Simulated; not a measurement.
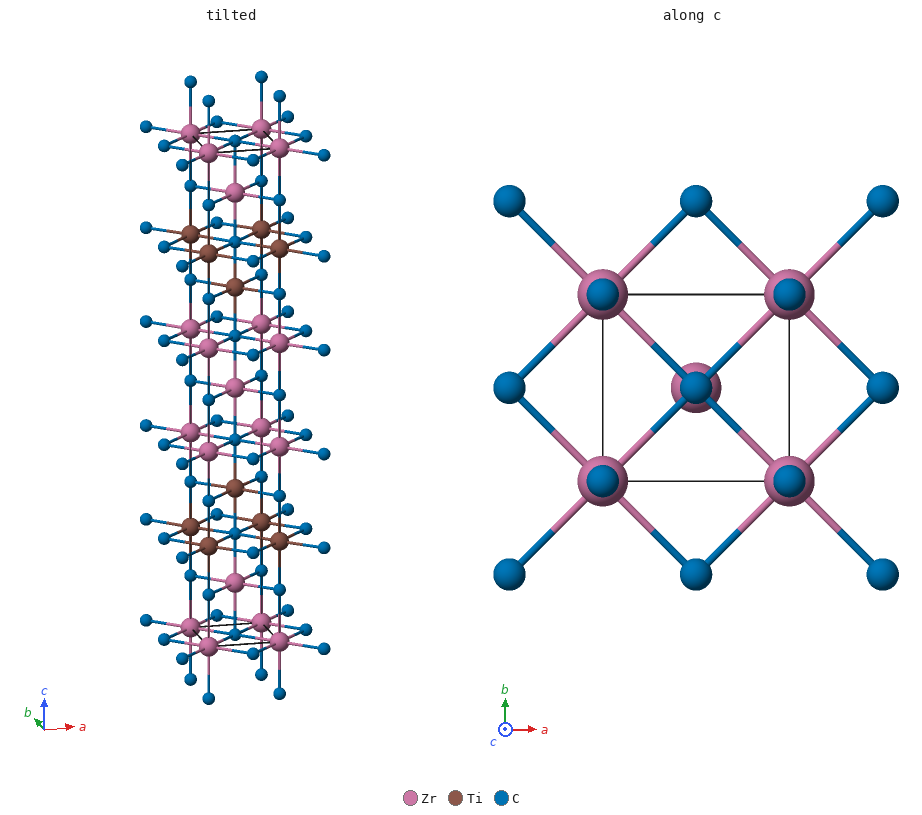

Crystal structure, ball-and-stick style, seen slightly off an axis and along the c axis. Atoms at the boundary of the conventional unit cell (the box) are drawn once for each face, edge or corner they touch. Some atoms of the next cells are drawn as well. Cell: a = 3.25 Å, b = 3.25 Å, c = 22.77 Å, α = 90.00°, β = 90.00°, γ = 90.00°.

The structure comes from a structure type filled with these elements by a generator (whether the compound takes this form wasn't checked). Earlier steps of the study, as a rule a relaxation of our own, may have changed the cell and positions, so they can lie some per cent off the listed ones. It went into a calculation with the program.

Q: Describe the crystal.

A: The compound is Zr3Ti2C5. Space group: I4/mmm (No. 139). Lattice: body-centred tetragonal. The cell comprises 2 formula units: 6 Zr, 4 Ti, 10 C. The coordination shell of Zr holds six C in an octahedral arrangement at about 2.3 to 2.4 Å. Ti bonds to six C in a distorted octahedral arrangement at about 2.1 to 2.3 Å. C takes three kinds of site: 4e with five Ti and one Zr in a distorted octahedral arrangement (about 2.1 to 2.3 Å to Ti, 2.3 Å to Zr); 4e with five Zr and one Ti in a distorted octahedral arrangement (about 2.3 to 2.4 Å to Zr, 2.2 Å to Ti); 2b with six Zr in an octahedral arrangement at about 2.3 to 2.4 Å. Not all metal-metal contacts are counted. The bonds build a three-dimensional framework.

Level of theory and settings: DFT PBE, scalar-relativistic, plane waves, PAW, E_cut = 420 eV, k-points about 0.17 Å⁻¹ apart, Gaussian smearing of 0.1 eV, no spin polarisation.

Q: What does the calculation say: metal or gapped?

A: A metal: bands cross the Fermi level.

Q: What does a Bader analysis give?

A: Zr +1.88 e; Ti +1.70 e; C -1.87 to -1.74 e.

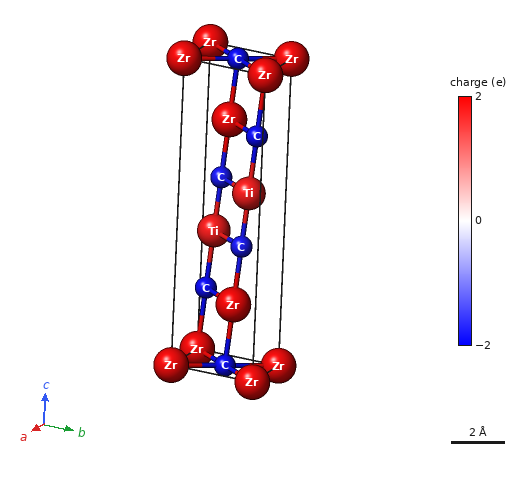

The atoms coloured by those charges. The run's cell of 10 atoms is drawn in a reduced setting, so axes and origin can differ from the first picture.

Q: Does the calculation find this structure at rest?

A: Yes. All forces vanish to within 0.01 eV/Å. The pressure is 0.0 GPa, close to zero.

Timing: the PBE single point behind this (10 atoms in its input) took 4 min of wall time on 4 threads of Intel Xeon at 2.5 GHz (Skylake/Cascade Lake), with a peak memory of 3.1 GiB. Launch command: `dft run input.yaml --threads 4 --pin off --max-ram 8192MiB --backend cpu --events-out ev --progress --plain --runs-dir out`. The host was shared with other jobs. The program was a development build.
